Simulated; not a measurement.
# NaNiO2: Hubbard U from linear response

Wanted: U for Ni in NaNiO2 without fitting to experiment.

Main program and level: unnamed code; functionals named at each step; plane waves, collinear spin, no spin–orbit coupling.

In doubt: warnings of the run leave room for a lower electronic state (in some of the runs), so energies may not be the lowest and differences between runs may mislead.

**1. The starting structure**

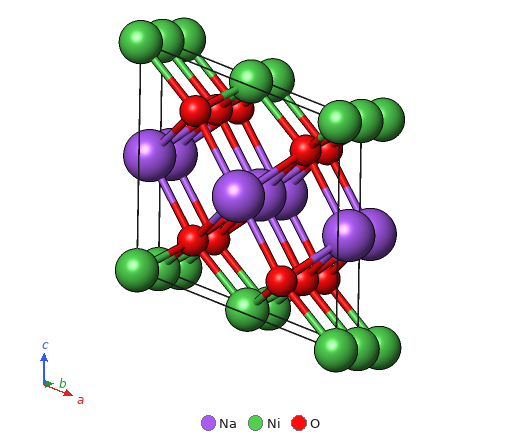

The starting structure, seen slightly off an axis (sodium purple, nickel green, oxygen red). 1×2×1 cells are drawn. This picture shows the conventional cell, with its axes. Some periodic images of atoms are drawn too.

**2. Choosing the state**

The response depends on the magnetic state, so a state is chosen first, with a typed U.

3 starts were run under PBE with U = 6.12 eV on Ni d; the lowest per atom is taken, and its run is shown. Energies are taken at zero occupation width.

File input.yaml:

```yaml
crystal:
  lattice:
    - [5.33, -2.86, 0.0]
    - [5.33, 0.0, 0.0]
    - [-1.957659261, 0.0, 5.235997538]
  atoms:
    - { symbol: Na, position: [0.0, 0.5, 0.5] }
    - { symbol: Na, position: [0.5, 0.5, 0.5] }
    - { symbol: Ni, position: [0.0, 0.0, 0.0], spin: 2.0 }
    - { symbol: Ni, position: [0.5, 0.0, 0.0], spin: -2.0 }
    - { symbol: O, position: [0.0, 0.278, 0.795] }
    - { symbol: O, position: [0.5, 0.278, 0.795] }
    - { symbol: O, position: [0.0, 0.722, 0.205] }
    - { symbol: O, position: [0.5, 0.722, 0.205] }
magnetization:
  spin_polarized: true
kpoints:
  mp_grid: { grid: [10, 10, 5] }
hamiltonian:
  xc: pbe
  hubbard: { sites: [{ species: Ni, l: d, u_eff: 6.12 }] }
scf:
  occupations: { method: fermi_dirac, width: 0.05 }
output:
  eigenvalues: true
```

The run is started by

```
$ dft run input.yaml --threads 2 --pin off --max-ram 5120MiB --backend cpu --events-out ev --progress --plain --runs-dir out
```

Numbers of over 12 decimals in the logs are rounded to 6 here.

Output:

```text
basis.fft_grid_basis auto: the FFT boxes are laid along the combinations [[1, -1, 0], [0, 1, 0], [0, 0, 1]] of the cell's own vectors, 2.860, 5.330 and 5.590 Å long. The dense box has 20×36×40 points. Along the cell's own vectors, as sized, it would have 45×36×40, 2.25 times as many. basis.fft_grid_basis: typed keeps the cell's own vectors: state it where this run's energies or levels are differenced outside the engine with another run's, or held beside a run that keeps those vectors.
Na: projections on atomic orbitals take those of the free atom [He] 2s2 2p6 3s1, of charge +0.00 (hamiltonian.pseudopotentials.projection_atoms); the dataset's partial waves leave at most 1.8e-8 of an orbital's norm unspanned inside its sphere
Ni: projections on atomic orbitals take those of the free atom [Ne] 3s2 3p6 3d8 4s2, of charge +0.00 (hamiltonian.pseudopotentials.projection_atoms); the dataset's partial waves leave at most 1.6e-6 of an orbital's norm unspanned inside its sphere
O: projections on atomic orbitals take those of the free atom [He] 2s2 2p4, of charge +0.00 (hamiltonian.pseudopotentials.projection_atoms); the dataset's partial waves leave at most 1.9e-8 of an orbital's norm unspanned inside its sphere
Engine: dft, aarch64-unknown-linux-gnu
Pseudopotentials: kind: paw
Pseudopotential: Na, paw, valence charge 9, recommended cutoff 420 eV (normal), Na.paw
Pseudopotential: Ni, paw, valence charge 18, recommended cutoff 420 eV (normal), Ni.paw
Pseudopotential: O, paw, valence charge 6, recommended cutoff 420 eV (normal), O.paw
Functional definition: PBE
  parameter kappa = 0.804
[...]
Absolute magnetization: 3.5294 μB (∫|ρ↑−ρ↓|, with the PAW one-centre terms)
Spin contamination: 1.3958 ħ² per cell (⟨S²⟩ above its minimum at these occupations)
Per-site moments (μB) at R_I (Å): [(-0.00015766, 0.945011), (0.00015766, 0.945011), (1.205553, 0.805007), (-1.205553, 0.805007), (0.214460, 0.805007), (-0.214460, 0.805007), (0.214460, 0.805007), (-0.214460, 0.805007)]
Free energy (F): -16916.591627 eV
Harris-Foulkes:  -16916.591627 eV  (|F-HF|=9.75e-9)
Internal energy: -16916.589215 eV  (E = F + TS)
E sigma→0 (E₀):  -16916.590421 eV
Entropy (-TS):   -0.002412 eV (-0.301 meV/atom)
Fermi energy:    8.844423 eV
--- Per-component energies (eV) ---
  E_band       = -1222.331691
  E_kinetic    = 1492.898672
  E_local      = -12389.784009  (includes V_loc(G=0)·N_el)
  E_nonlocal   = 1692.007897
  E_hartree    = 4985.611535
  E_xc         = -541.187691
  E_vxc        = -693.465357  (∫ρ·V_xc dr)
  E_hubbard    = 3.561476  (on-site DFT+U / exact-exchange correction)
  E_vhub       = -43.089784  (the Hubbard potential's part of the band-sum identity)
  E_paw        = -4408.065169  (= ΣΔE_a)
  E_vpaw       = -1252.138231  (= ΣTr[D̂ρ^β])
  E_aug_tail   = 0.010291  (compensation charges beyond the density's cutoff)
  E_ewald      = -7751.642217
  E_smearing   = -0.002412  (= −TS)
  E_closure    = -0.000000  (closes the sum)
  Σ components = -16916.591627   (vs F -16916.591627, Δ=0.00e0)
--- Band table (eV; the first three rows and the last of 312) ---
  k-point 0 ↑: bands = [... 35 lower, 7.6705, 7.8539, 8.0541, 8.7065, 9.9154, 11.8717, 12.0745, 13.4848, ... 7 higher]
  k-point 1 ↑: bands = [... 35 lower, 7.3916, 7.8306, 7.9977, 8.6646, 9.9250, 11.8774, 12.0840, 13.9509, ... 7 higher]
  k-point 2 ↑: bands = [... 35 lower, 7.0915, 7.7932, 7.9354, 8.6030, 9.9395, 11.8868, 12.0870, 15.0414, ... 7 higher]
  k-point 155 ↓: bands = [... 35 lower, 7.4466, 7.5715, 7.6790, 7.8227, 9.8687, 11.7376, 11.8568, 15.9387, ... 7 higher]
Occupation matrices written to <dir>
[key lines of the parts left out:]
SCF converged after 22 iterations
Magnetization: 0.0000 μB (39.0000 up, 39.0000 down)
```

The job ended after 2.1 min (2 threads of Arm Neoverse N1, shared host; peak memory 1.6 GiB).

```
                       start  atoms        final state  energy (meV an atom)
                  parallel +      4      ferromagnetic                   0.4
  compensated q=(0,0,1/2) +−      8  antiferromagnetic                   1.1
compensated q=(1/2,1/2,0) +−      8  antiferromagnetic                   0.0
```

Spin moment in the sphere by atom:

| atom | spin moment in the sphere (μB) |
| --- | --- |
| Na1 | 0.00 |
| Na2 | 0.00 |
| Ni3 | 1.21 |
| Ni4 | -1.21 |
| O5 | 0.21 |
| O6 | -0.21 |
| O7 | 0.21 |
| O8 | -0.21 |

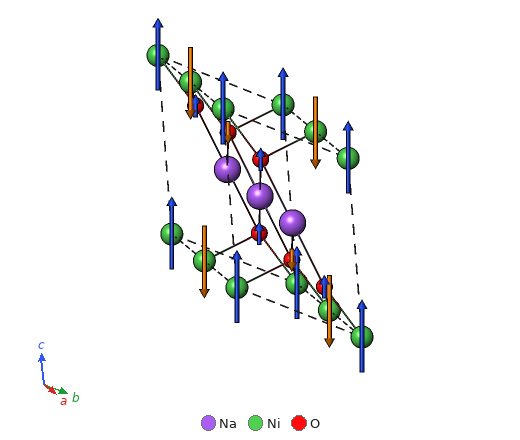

Spin moment in the sphere as arrows, the longest 1.21 μB. Up and down stand for the sign. Arrows give size and sign along the axis of quantisation, drawn up and down the page. Each arrow also spans its atom, so small moments look longer than they are. The two directions have two colours. Bonds to atoms that aren't drawn are left out. Some periodic images of atoms are drawn too.

Spin density of the compensated q=(0,0,1/2) +− start:

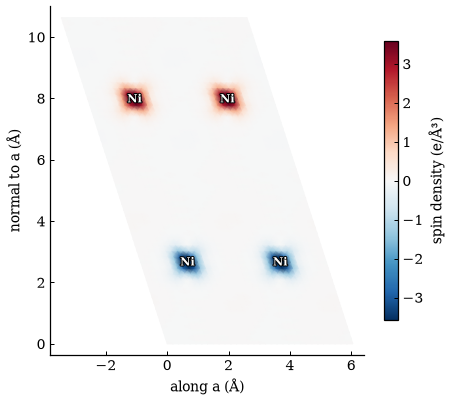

Spin density in the ac plane at fractional y = 0.000, with atoms of Ni within 0.2 Å of it. The map starts off the cell's origin, so that atoms lie inside it.

**3. PBE, one cell**

The cheapest recipe shifts the site in the one cell.

Changes to input.yaml since step 2:

```diff
@@ -8,4 +8,4 @@
     - { symbol: Na, position: [0.5, 0.5, 0.5] }
-    - { symbol: Ni, position: [0.0, 0.0, 0.0], spin: 2.0 }
-    - { symbol: Ni, position: [0.5, 0.0, 0.0], spin: -2.0 }
+    - { symbol: Ni, position: [0.0, 0.0, 0.0], spin: 1.3 }
+    - { symbol: Ni, position: [0.5, 0.0, 0.0], spin: -1.3 }
     - { symbol: O, position: [0.0, 0.278, 0.795] }
@@ -17,6 +17,6 @@
 kpoints:
-  mp_grid: { grid: [10, 10, 5] }
+  mp_grid: { grid: [7, 7, 4] }
 hamiltonian:
   xc: pbe
-  hubbard: { sites: [{ species: Ni, l: d, u_eff: 6.12 }] }
+  hubbard: { sites: [{ species: Ni, l: d, u_eff: linear-response }] }
 scf:
```

Output:

```text
[...]
davidson cushion auto → off  (block headroom 10 ≥ Hubbard manifold empty extent 2; pin scf.eigensolver.cushion to override)
LR-U cycle 1: input U_eff = [0.000, 0.000] eV
Crystal: 8 atoms, lattice volume = 79.816 Å³
Basis set: ecut = 420 eV, 1567 PW (Γ), FFT grids on a1−a2, a2, a3
Bands: 49, of which v1, the nominal top of the filled ones, is band 39 counted from 1 (38 counted from 0)
Symmetry: 4 space group operations
[...]
k-points: 60 of 196
[...]
Starting moments: Σ|m| = 2.6 μB on 2 of 8 sites
[...]
SCF iter  18: F=—  HF=-16920.923312 eV  |F-HF|=—  |Δ(HF+E_count)|=   7.89e-7  Δρ=1.02e-5 (↑1.02e-5 ↓1.02e-5)  dr2=3.31e-7  dr2_m=8.10e-9  M=0.000 μB ∫|m|=2.042 μB  β_m=0.88  ethr=4.79e-10  ⟨swp⟩=3.0  Hψ=10770  notcnv=0  defer=1
eigensolver tolerance schedule: the retry pair's looser diagonalisation over-reported the residual by 0.13 of it (diagonalisation noise at 0.14 of the residual, at the tolerance the schedule requests for it); recorded, not acted on — ethr = c·dr2/N_el stays at c = 1.0e-1
SCF iter  19: F=—  HF=-16920.923312 eV  |F-HF|=—  |Δ(HF+E_count)|=   4.79e-8  Δρ=2.09e-6 (↑2.09e-6 ↓2.09e-6)  dr2=1.40e-8  dr2_m=1.62e-9  M=0.000 μB ∫|m|=2.042 μB  β_m=0.92  ethr=4.24e-10  ⟨swp⟩=3.0  Hψ=5554  notcnv=0  defer=1
[...]
SCF iter  24: F=-16920.923312 eV  HF=-16920.923312 eV  |F-HF|=3.64e-12  |Δ(HF+E_count)|=  7.28e-12  Δρ=4.02e-8 (↑4.02e-8 ↓4.02e-8)  dr2=3.67e-12  dr2_m=1.63e-13  M=0.000 μB ∫|m|=2.042 μB  ethr=1.87e-12 (applied; sched 1.00e-12)  ⟨swp⟩=2.0  Hψ=5324  notcnv=0
SCF 1 converged in 24 iterations: F = -16920.923312 eV  dr2 = 3.67e-12
[...]
SCF 2 converged in 14 iterations: F = -16920.819760 eV  dr2 = 1.87e-12
[...]
SCF 3 converged in 16 iterations: F = -16921.026879 eV  dr2 = 2.93e-13
[...]
LR-U cycle 1: largest |computed − input| of the U and V asked for = 7.7367 eV
LR-U result after 1 cycle(s), on one cell, whose images are shifted too, at d_alpha = 0.0125 eV:
  orbit [2]: n₀ = 8.2847, χ₀ = -0.3899 eV⁻¹, χ = -0.0966 eV⁻¹, U = 7.737 eV, projected Ū = 7.737 eV over the magnetic orbit of site 2 (written back: yes)
[...]
Signs of the perturbation — the screened responses to the two lie 0.02 % off their mean on orbit [2]
[...]
SCF 4 converged in 19 iterations: F = -16915.734976 eV  dr2 = 6.95e-9
Symmetry: 2 space group operations
k-points: 99 of 196
[...]
SCF converged after 19 iterations
Magnetization: 0.0000 μB (39.0000 up, 39.0000 down)
Absolute magnetization: 4.0925 μB (∫|ρ↑−ρ↓|, with the PAW one-centre terms)
[...]
Per-site moments (μB) at R_I (Å): [(-0.0014549, 0.945011), (0.0014549, 0.945011), (1.376471, 0.805007), (-1.376471, 0.805007), (0.257742, 0.805007), (-0.257742, 0.805007), (0.257742, 0.805007), (-0.257742, 0.805007)]
Free energy (F): -16915.734976 eV
[...]
Internal energy: -16915.727863 eV  (E = F + TS)
E sigma→0 (E₀):  -16915.731420 eV
Entropy (-TS):   -0.007113 eV (-0.889 meV/atom)
Fermi energy:    8.673752 eV
[...]
--- Band table (eV; the first three rows and the last of 120) ---
  k-point 0 ↑: bands = [... 35 lower, 7.7246, 7.9039, 8.0819, 8.6113, 9.7169, 12.6167, 12.6904, 13.5711, ... 6 higher]
  k-point 1 ↑: bands = [... 35 lower, 7.2903, 7.8709, 8.0080, 8.5520, 9.7317, 12.6236, 12.7544, 14.2226, ... 6 higher]
  k-point 2 ↑: bands = [... 35 lower, 7.0927, 7.8383, 7.9559, 8.5016, 9.7456, 12.6305, 12.7738, 15.6513, ... 6 higher]
  k-point 59 ↓: bands = [... 35 lower, 7.3150, 7.7390, 7.7542, 7.9659, 9.6787, 12.5577, 12.6091, 15.2095, ... 6 higher]
Occupation matrices written to <dir>
```

It took 2.9 min on 2 threads; peak memory 1.5 GiB.

Site by site:

| site | electrons | χ₀ (1/eV) | χ (1/eV) | U (eV) |
| --- | --- | --- | --- | --- |
| Ni3 | 8.285 | -0.3899 | -0.09661 | 7.74 |
| Ni4 | 8.285 | -0.3899 | -0.09661 | 7.74 |

For Ni3 the on-site elements alone give 1/χ₀ − 1/χ = 7.79 eV, the inverses of the full matrices 7.58 eV, and the program reports 7.74 eV, after an interpolation towards a dense mesh that it makes on unshifted meshes and on single cells of several shells. The state, moments and gap printed next belong to the closing SCF at this U.

Numbers from this step:

```yaml
magnetization: 0 μB
final_state: antiferromagnetic
largest_moment: 1.376 μB
```

U on Ni is 7.74 eV. All images of the site are shifted together here, so the value is not converged.

**4. PBE, q-mesh 2×4×1**

A mesh of wavevectors stands for a supercell in which the shifted site is farther from its images.

Changes to input.yaml since step 3:

```diff
@@ -17,6 +17,8 @@
 kpoints:
-  mp_grid: { grid: [7, 7, 4] }
+  mp_grid: { grid: [8, 8, 4] }
 hamiltonian:
   xc: pbe
-  hubbard: { sites: [{ species: Ni, l: d, u_eff: linear-response }] }
+  hubbard:
+    sites: [{ species: Ni, l: d, u_eff: linear-response }]
+    lr: { qmesh: [2, 4, 1] }
 scf:
```

Output:

```text
basis.fft_grid_basis auto: the FFT boxes are laid along the combinations [[1, -1, 0], [0, 1, 0], [0, 0, 1]] of the cell's own vectors, 2.860, 5.330 and 5.590 Å long. The dense box has 20×36×40 points. Along the cell's own vectors, as sized, it would have 45×36×40, 2.25 times as many. basis.fft_grid_basis: typed keeps the cell's own vectors: state it where this run's energies or levels are differenced outside the engine with another run's, or held beside a run that keeps those vectors.
Na: projections on atomic orbitals take those of the free atom [He] 2s2 2p6 3s1, of charge +0.00 (hamiltonian.pseudopotentials.projection_atoms); the dataset's partial waves leave at most 1.8e-8 of an orbital's norm unspanned inside its sphere
Ni: projections on atomic orbitals take those of the free atom [Ne] 3s2 3p6 3d8 4s2, of charge +0.00 (hamiltonian.pseudopotentials.projection_atoms); the dataset's partial waves leave at most 1.6e-6 of an orbital's norm unspanned inside its sphere
O: projections on atomic orbitals take those of the free atom [He] 2s2 2p4, of charge +0.00 (hamiltonian.pseudopotentials.projection_atoms); the dataset's partial waves leave at most 1.9e-8 of an orbital's norm unspanned inside its sphere
Engine: dft, aarch64-unknown-linux-gnu
Pseudopotentials: kind: paw
Pseudopotential: Na, paw, valence charge 9, recommended cutoff 420 eV (normal), Na.paw
Pseudopotential: Ni, paw, valence charge 18, recommended cutoff 420 eV (normal), Ni.paw
Pseudopotential: O, paw, valence charge 6, recommended cutoff 420 eV (normal), O.paw
Functional definition: PBE
  parameter kappa = 0.804
  parameter beta = 0.066725
[...]
NSCF: frozen V_eff on 90 k-points
DFPT response loops at q = (0, 0, 0) (fractional): mixed as the last ones told, above
NSCF: frozen V_eff on 180 k-points
DFPT response loops at q = (0, -0.5, 0) (fractional): mixed as the last ones told, above
NSCF: frozen V_eff on 180 k-points
DFPT response loops at q = (-0.5, 0, 0) (fractional): mixed as the last ones told, above
NSCF: frozen V_eff on 180 k-points
Step cancelled. What follows is not a result of the run: it is the report of the last solve that finished, which converged after 24 SCF iterations.
Magnetization: 0.0000 μB (39.0000 up, 39.0000 down)
Absolute magnetization: 2.0422 μB (∫|ρ↑−ρ↓|, with the PAW one-centre terms)
Spin contamination: 0.9776 ħ² per cell (⟨S²⟩ above its minimum at these occupations)
Per-site moments (μB) at R_I (Å): [(0.00427295, 0.945011), (-0.00427295, 0.945011), (0.737127, 0.805007), (-0.737127, 0.805007), (0.099637, 0.805007), (-0.099637, 0.805007), (0.099637, 0.805007), (-0.099637, 0.805007)]
Free energy (F): -16920.922964 eV
Harris-Foulkes:  -16920.922964 eV  (|F-HF|=0.00e0)
Internal energy: -16920.907762 eV  (E = F + TS)
E sigma→0 (E₀):  -16920.915363 eV
Entropy (-TS):   -0.015202 eV (-1.900 meV/atom)
Fermi energy:    9.663428 eV
--- Per-component energies (eV) ---
  E_band       = -1175.210638
  E_kinetic    = 1493.688780
  E_local      = -12396.876362  (includes V_loc(G=0)·N_el)
  E_nonlocal   = 1691.603622
  E_hartree    = 4992.334343
  E_xc         = -541.168805
  E_vxc        = -693.468838  (∫ρ·V_xc dr)
  E_paw        = -4408.857396  (= ΣΔE_a)
  E_vpaw       = -1254.836995  (= ΣTr[D̂ρ^β])
  E_aug_tail   = 0.010273  (compensation charges beyond the density's cutoff)
  E_ewald      = -7751.642217
  E_smearing   = -0.015202  (= −TS)
  E_closure    = 0.000000  (closes the sum)
  Σ components = -16920.922964   (vs F -16920.922964, Δ=0.00e0)
End of that report.
Error: SIGTERM received: cancelled by the caller ahead of an NSCF pass
```

It took 19 min on 2 threads; peak memory 2.9 GiB.

The run was stopped unfinished when the time set aside for it ran out, so what it printed is not taken as a result.

**5. PBE, one cell, from U = 15 eV**

This input is changed on purpose, to see how the response run answers a poor choice.

Changes to input.yaml since step 4:

```diff
@@ -17,3 +17,3 @@
 kpoints:
-  mp_grid: { grid: [8, 8, 4] }
+  mp_grid: { grid: [10, 10, 5] }
 hamiltonian:
@@ -21,6 +21,6 @@
   hubbard:
-    sites: [{ species: Ni, l: d, u_eff: linear-response }]
-    lr: { qmesh: [2, 4, 1] }
+    sites: [{ species: Ni, l: d, u_eff: linear-response, starting_u: 15.0 }]
 scf:
   occupations: { method: fermi_dirac, width: 0.05 }
+  max_iter: 100
 output:
```

Output:

```text
[...]
LR-U cycle 1: input U_eff = [15.000, 15.000] eV
Crystal: 8 atoms, lattice volume = 79.816 Å³
Basis set: ecut = 420 eV, 1567 PW (Γ), FFT grids on a1−a2, a2, a3
Bands: 49, of which v1, the nominal top of the filled ones, is band 39 counted from 1 (38 counted from 0)
Symmetry: 4 space group operations
[...]
k-points: 156 of 500
[...]
Starting moments: Σ|m| = 2.6 μB on 2 of 8 sites
[...]
SCF iter   1: F=—  HF=-16915.595976 eV  |F-HF|=—  |Δ(HF+E_count)|=         —  Δρ=2.03e-1 (↑2.03e-1 ↓2.03e-1)  dr2=8.65e1  dr2_m=4.08e0  M=0.000 μB ∫|m|=0.819 μB  β_m=0.30  ethr=1.00e-1  ⟨swp⟩=6.0  Hψ=20657  notcnv=0
[...]
SCF iter  33: F=-16913.356741 eV  HF=-16913.356741 eV  |F-HF|=0.00e0  |Δ(HF+E_count)|=  3.64e-12  Δρ=3.45e-8 (↑3.45e-8 ↓3.45e-8)  dr2=4.23e-12  dr2_m=8.64e-14  M=0.000 μB ∫|m|=5.064 μB  ethr=1.89e-12 (applied; sched 1.00e-12)  ⟨swp⟩=2.0  Hψ=13827  notcnv=0
SCF 1 converged in 33 iterations: F = -16913.356741 eV  dr2 = 4.23e-12
[...]
SCF 2 converged in 11 iterations: F = -16913.255599 eV  dr2 = 2.17e-12
[...]
SCF 3 converged in 11 iterations: F = -16913.457887 eV  dr2 = 2.56e-12
[...]
LR-U cycle 1: largest |computed − input| of the U and V asked for = 7.6876 eV
[...]
SCF 4 converged in 18 iterations: F = -16915.942962 eV  dr2 = 8.68e-8
Symmetry: 2 space group operations
k-points: 252 of 500
[...]
SCF 5 converged in 3 iterations: F = -16915.942962 eV  dr2 = 5.74e-8
SCF converged after 18 iterations
Magnetization: 0.0000 μB (39.0000 up, 39.0000 down)
Absolute magnetization: 3.9646 μB (∫|ρ↑−ρ↓|, with the PAW one-centre terms)
[...]
Per-site moments (μB) at R_I (Å): [(-0.00119659, 0.945011), (0.00119659, 0.945011), (1.336667, 0.805007), (-1.336667, 0.805007), (0.248363, 0.805007), (-0.248363, 0.805007), (0.248363, 0.805007), (-0.248363, 0.805007)]
Free energy (F): -16915.942962 eV
[...]
Internal energy: -16915.937742 eV  (E = F + TS)
E sigma→0 (E₀):  -16915.940352 eV
Entropy (-TS):   -0.005220 eV (-0.653 meV/atom)
Fermi energy:    8.720940 eV
[...]
--- Band table (eV; the first three rows and the last of 312) ---
  k-point 0 ↑: bands = [... 35 lower, 7.7115, 7.8919, 8.0756, 8.6333, 9.7628, 12.4142, 12.5335, 13.5379, ... 6 higher]
  k-point 1 ↑: bands = [... 35 lower, 7.4181, 7.8689, 8.0200, 8.5913, 9.7729, 12.4192, 12.5680, 13.9806, ... 6 higher]
  k-point 2 ↑: bands = [... 35 lower, 7.1078, 7.8322, 7.9581, 8.5317, 9.7885, 12.4273, 12.5873, 15.0549, ... 6 higher]
  k-point 155 ↓: bands = [... 35 lower, 7.3572, 7.5939, 7.7227, 7.7782, 9.7159, 12.2784, 12.4026, 15.9507, ... 6 higher]
Occupation matrices written to <dir>
```

Run time: 5.9 min. Hardware: 2 threads; peak memory 1.6 GiB; 12 min of CPU time.

The SCF loop closed, but a setting was changed on purpose, so the numbers serve as a test and not as the result.

The fault put into the input: a starting U far too large.

It printed U = 7.31 eV for Ni.

[end of part 1 of 2]

[Logs and program files are shortened in this print: banners, set-up blocks, solver, clock and traceback lines can be left out without a mark of their own.]

[Logs are printed without paths, hosts, clocks, repeated set-up lines and the standing remarks that a program may print on its own settings, such as how far it seeks lower states.]

[Hosts, paths, dates, database ids (printed as entryN), source tags and the programs' standing remarks are cut or masked in the printed files.]

[Where a cell is said to come from a database of computed structures, the database is the Materials Project.]
